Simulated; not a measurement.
# Charge state 0 of Ga_i (4-fold void) in Ga2O3 (R-3c), part 2 of 2

One charge state (0) of a self-interstitial in Ga2O3 (R-3c), run in a cell of 80 host atoms with 1 Ga put in.

Plane-wave PAW DFT, PBEsol; relaxation and single points of a defect supercell.

So far: Set-up; Relaxation, PBEsol.

## (3) Levels and charges at this geometry

Level of this step: plane-wave PAW DFT, PBEsol; single point of a neutral defect supercell on the structure relaxed with PBEsol; PAW set soft_1.

The relaxed structure is kept and the sampling changed to a 2×2×2 shifted mesh. This run also reports how far each state near the gap is spread, and the spin density at the nuclei.

The sampling is now a 2×2×2 shifted mesh.

Contents of q0_M1.point/input.yaml:

```yaml
crystal:
  checkpoint: "../q0_M1.relax.run"
  host: checkpoint
basis:
  ecutwfc: 420
  xc_grid: 2
hamiltonian:
  xc: pbesol
  pseudopotentials: { kind: paw, paw: { folder: soft_1 }, xc_functional: pbe }
kpoints:
  mp_grid: { grid: [2, 2, 2], shift: [0.5, 0.5, 0.5] }
magnetization:
  spin_polarized: true
  initial_magnetization: 1
  spin_locking: { lock_magnetization: hard }
scf:
  occupations: { method: fermi_dirac, width: 0.01 }
  max_iter: 60
output:
  forces: true
  eigenvalues: true
  charged_corrections:
    epsilon: [4.48, 4.48, 4.34]
    static_epsilon: [13.08, 13.08, 18.82]
    defect_position: [0.043095, 0.488884, 0.447135]
  eigenstates: { localisation: true }
  populations: true
  efg: {}
checkpoint:
  read: "../q0_M1.relax.run"
  write: "../q0_M1.point.run"
  compress: false
  write_wavefunctions: false
  write_every: 100000
```

Started as:

```bash
> dft run input.yaml --threads 4 --pin off --max-ram 15073MiB --backend cpu --events-out ev --progress --plain --runs-dir out
```

Numbers of over 12 decimals in the logs are rounded to 6 here.

The program printed:

```text
[...]
crystal.checkpoint: the structure is that of <dir>, a `relax` run, at its step 8: its result, under pbesol at a charge of 0 e; 81 atoms read, 0 with a starting moment; crystal.structure_sha256 for this input is
[...]
Crystal: 81 atoms, lattice volume = 776.784 Å³
Basis set: ecut = 420 eV, 15215 PW (Γ), exchange–correlation on 144×144×144 points (8 copies of the dense FFT grid, shifted against one another)
Bands: 440, of which v1, the nominal top of the filled ones, is band 359 counted from 1 (358 counted from 0)
Symmetry: 1 space group operations
[...]
k-points: 4 of 8 (time reversal used)
[...]
Stability of the state it starts from, as read at its close in the collinear treatment: not read negative (Ritz values of 1 − χ₀K, real part plus size of imaginary part, from 1.1 to 1.4, by its mixing steps under no symmetry); [...]
Starting moments: Σ|m| = 1 μB on 81 of 81 sites; this step starts from the density that it was given
[...]
iter 1 solved again at ethr=1.86e-6 eV; its pass at ethr=3.10e-3 eV (dr2=1.33e-2 eV) is discarded
[...]
SCF iter   8: F=-150470.346881 eV  HF=-150470.346881 eV  |F-HF|=6.96e-9  |Δ(HF+E_count)|=   8.21e-9  Δρ=6.32e-7 (↑6.22e-7 ↓6.32e-7)  dr2=9.62e-9  dr2_m=3.42e-11  M=1.000 μB ∫|m|=1.099 μB  ethr=4.65e-12  ⟨swp⟩=3.2  Hψ=8906  notcnv=0
SCF 1 converged in 8 iterations: F = -150470.346881 eV  dr2 = 9.62e-9
[...]
SCF converged after 8 iterations
[...]
Magnetization: 1.0000 μB (359.0000 up, 358.0000 down)
Absolute magnetization: 1.0101 μB (∫|ρ↑−ρ↓|, with the PAW one-centre terms)
[...]
Per-site moments (μB) at R_I (Å): [(0.00433566, 0.788988), (0.00497754, 0.777687), (0.00404335, 0.787650), [... 78 left out ...]
Free energy (F): -150470.346881 eV
[...]
Internal energy: -150470.346880 eV  (E = F + TS)
E sigma→0 (E₀):  -150470.346881 eV
Entropy (-TS):   -0.000000 eV (-0.000 meV/atom)
Fermi energy:    13.995714 (↑ 14.190622, ↓ 13.630909) eV
[...]
--- Forces (eV/Å), atoms counted from 1 ---
  atom   1  Ga    -0.02114647    -0.00799965    -0.04670536
  atom   2  Ga    -0.02717170    -0.01514679     0.00137348
  [... 5 atoms left out ...]
  atom   8  O      0.05227291    -0.03490224    -0.04232131
  [... 8 atoms left out ...]
  atom  17  O     -0.00203646    -0.06085142     0.03921011
  [... 6 atoms left out ...]
  atom  24  Ga     0.00197214    -0.03096981     0.00118812
  [... 1 atom left out ...]
  atom  26  O      0.05446027     0.02832556     0.03929682
  [... 14 atoms left out ...]
  atom  41  Ga    -0.00041346     0.00003713     0.05418885
  [... 18 atoms left out ...]
  atom  60  O     -0.05646233    -0.02794092    -0.04258676
  [... 8 atoms left out ...]
  atom  69  O      0.00500073     0.06256645    -0.04253374
  [... 5 atoms left out ...]
  atom  75  O     -0.05174959     0.03259076     0.03933461
  [... 5 atoms left out ...]
  atom  81  Ga    -0.00038003    -0.00048456     0.00119557
  max |Σ_I F_I| component: 1.12e-7 eV/Å
--- PAW observables at the nuclei: V_zz in 10²¹ V/m², potentials from the cell's mean, atoms counted from 1 ---
  [... 2 lines on atoms farther from the defect left out ...]
  atom   2  Ga V_zz =    +4.025696   η = 0.7412   by run symmetry: allowed
            electrostatic potential = -4135.039851 V   contact ρ = 191127.598083 e/Å³   contact ρ_s (e/Å³): all electrons +1.729664, valence +1.707331
  [... 10 lines on atoms farther from the defect left out ...]
  atom   8  O  V_zz =    -3.965063   η = 0.6853   by run symmetry: allowed
[...]
atom  17  O  V_zz =    -3.972501   η = 0.6814   by run symmetry: allowed
[...]
atom  24  Ga V_zz =    +4.016116   η = 0.7452   by run symmetry: allowed
[...]
atom  26  O  V_zz =    -3.973370   η = 0.6811   by run symmetry: allowed
[...]
atom  41  Ga V_zz =    +0.813203   η = 0.0041   by run symmetry: allowed
[...]
atom  60  O  V_zz =    -3.964956   η = 0.6851   by run symmetry: allowed
[...]
atom  69  O  V_zz =    -3.964269   η = 0.6852   by run symmetry: allowed
[...]
atom  75  O  V_zz =    -3.972080   η = 0.6814   by run symmetry: allowed
[...]
atom  81  Ga V_zz =    +0.063128   η = 0.0059   by run symmetry: allowed
[...]
--- Band table (eV; the first three rows and the last of 8) ---
[...]
[... further k-points left out ...]
--- Löwdin populations: 81 sites ---
  site symbol       q [e]    m [muB]
     0     Ga     12.0041     0.0136
     1     Ga     12.0105     0.0161
  [... 5 atoms left out ...]
     7      O      6.6424     0.0140
  [... 8 atoms left out ...]
    16      O      6.6424     0.0140
  [... 6 atoms left out ...]
    23     Ga     12.0105     0.0161
  [... 1 atom left out ...]
    25      O      6.6424     0.0140
  [... 14 atoms left out ...]
    40     Ga     12.0301     0.0149
  [... 18 atoms left out ...]
    59      O      6.6424     0.0140
  [... 8 atoms left out ...]
    68      O      6.6424     0.0140
  [... 5 atoms left out ...]
    74      O      6.6424     0.0140
  [... 5 atoms left out ...]
    80     Ga     12.0458     0.0102
  spilling = 0.002464 (of n_electrons = 717.000000)
```

Elapsed: 5 min, on 4 threads of Arm Neoverse V1, shared host; peak memory 6.5 GiB.

The column dr2 measures how far the density is from self-consistency, as an energy; F and HF (Harris–Foulkes) agree once it is small.

Under PBEsol at a 2×2×2 shifted mesh the largest force component on this structure is 0.06 eV/Å.

States next to the filling edge at the first k-point, on the run's own zero (eigenstates.tsv). The participation number counts the atoms that a state is spread over, of 81; bands count from 0.

```
spin  band  energy (eV)  occupation  participation  largest share on  share
down   352        9.080        1.00           34.3               O18   0.07
down   353        9.080        1.00           34.2               O57   0.07
down   354        9.082        1.00           42.7               O30   0.04
down   355        9.110        1.00           25.8               O65   0.09
down   356        9.110        1.00           25.7               O80   0.09
down   357       12.275        1.00           80.1              Ga34   0.02
down   358       14.097        0.00           77.7              Ga34   0.02
down   359       15.046        0.00           39.0              Ga34   0.07
down   360       15.237        0.00           39.7              Ga34   0.08
down   361       15.274        0.00           66.3              Ga73   0.03
down   362       15.274        0.00           66.4              Ga51   0.03
  up   353        9.063        1.00           33.9               O57   0.07
  up   354        9.065        1.00           42.8               O30   0.04
  up   355        9.094        1.00           25.6               O65   0.09
  up   356        9.094        1.00           25.4               O80   0.09
  up   357       12.247        1.00           80.0              Ga34   0.02
  up   358       14.068        1.00           77.6              Ga34   0.02
  up   359       15.017        0.00           38.6              Ga34   0.07
  up   360       15.211        0.00           38.9              Ga34   0.08
  up   361       15.251        0.00           66.2              Ga73   0.03
  up   362       15.251        0.00           66.2              Ga51   0.03
  up   363       15.253        0.00           52.6              Ga33   0.05
```

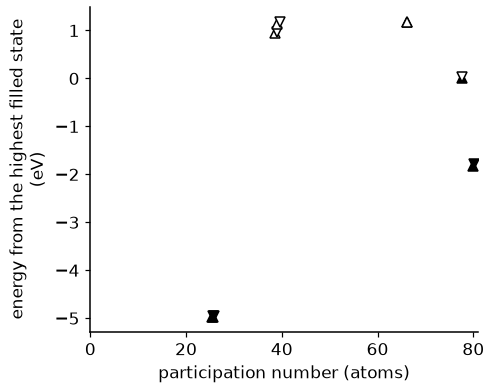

States next to the filling edge at the first k-point: energy against spread. Filled marks are occupied, open marks empty; triangles up and down are the spins.

Löwdin populations of the atoms near the centre, and their excess over far atoms of the same element, which can also hold differences between inequivalent host sites (the log counts sites from 0):

```
atom  distance from the centre (Å)  electrons  excess
Ga81                          0.52     12.046   0.043
  O8                          1.71      6.642  -0.004
 O69                          1.74      6.642  -0.004
 O26                          1.75      6.642  -0.004
Ga41                          2.29     12.030   0.028
 O60                          2.30      6.642  -0.004
 O17                          2.31      6.642  -0.004
 O75                          2.33      6.642  -0.004
```

The atoms' spheres hold 0.61 of the 1 μB, none over 0.02 μB.

Isotropic hyperfine couplings from the contact spin densities (Fermi contact term with core polarisation, no dipolar part), the largest:

```
atom  isotope  distance from the centre (Å)  contact spin density (e/Å³)  A (MHz)
Ga44     69Ga                          5.37                         1.91    304.8
Ga32     69Ga                          5.38                         1.91    304.7
Ga34     69Ga                          5.27                         1.89    301.4
Ga42     69Ga                          4.89                         1.88    300.4
 Ga2     69Ga                          2.55                         1.73    275.7
Ga52     69Ga                          3.38                         1.73    275.7
Ga62     69Ga                          3.04                         1.73    275.6
Ga14     69Ga                          3.02                         1.73    275.6
Ga74     69Ga                          3.44                         1.73    275.5
Ga24     69Ga                          2.63                         1.73    275.5
```

## (4) Outcome

| Property | Result |
| --- | --- |
| charge | 0 |
| total moment | 1.00 μB, locked in the input |
| energy gained in the first finished relaxation of this state as set up | 7.22 eV, from the start as set up |
| largest displacement from the places given at the start | 0.51 Å |
| neighbours of Ga81 | O 1.98, O 1.98, O 1.98, O 1.98, O 1.98, O 1.98 Å |
| states at the filling edge | highest filled above lowest empty |

In words: At charge 0 the cell relaxes by 7.22 eV from its start (a figure that depends in part on that start) in its first finished relaxation; after the last one (PBEsol) atoms stand up to 0.51 Å from the places given at the start. The energy fell by 7.216 eV from the randomly displaced start; against the sites as typed, Ga81 ends farthest off, by 0.51 Å, once the mean shift is taken out. Under PBEsol at a 2×2×2 shifted mesh, the highest filled level lies above the lowest empty one, over k-points or spin channels, under a smearing of 0.01 eV. Under PBEsol the spin or a carrier reads as spread out; as far as it is, those hyperfine couplings shrink as the cell grows and aren't those of a centre alone. Limits: PBEsol makes the gap too small and tends to spread out bound carriers.

[Logs are printed without paths, hosts, clocks, repeated set-up lines and the standing remarks that a program may print on its own settings, such as how far it seeks lower states.]

[Hosts, paths, dates, database ids (printed as entryN), source tags and the programs' standing remarks are cut or masked in the printed files.]

[A defect's name tells the site on which it was built; relaxed atoms can leave that site.]

[For some hosts the program warned that the k-mesh of the response run may be too coarse for force constants and the static dielectric constant; such warnings are not shown here.]
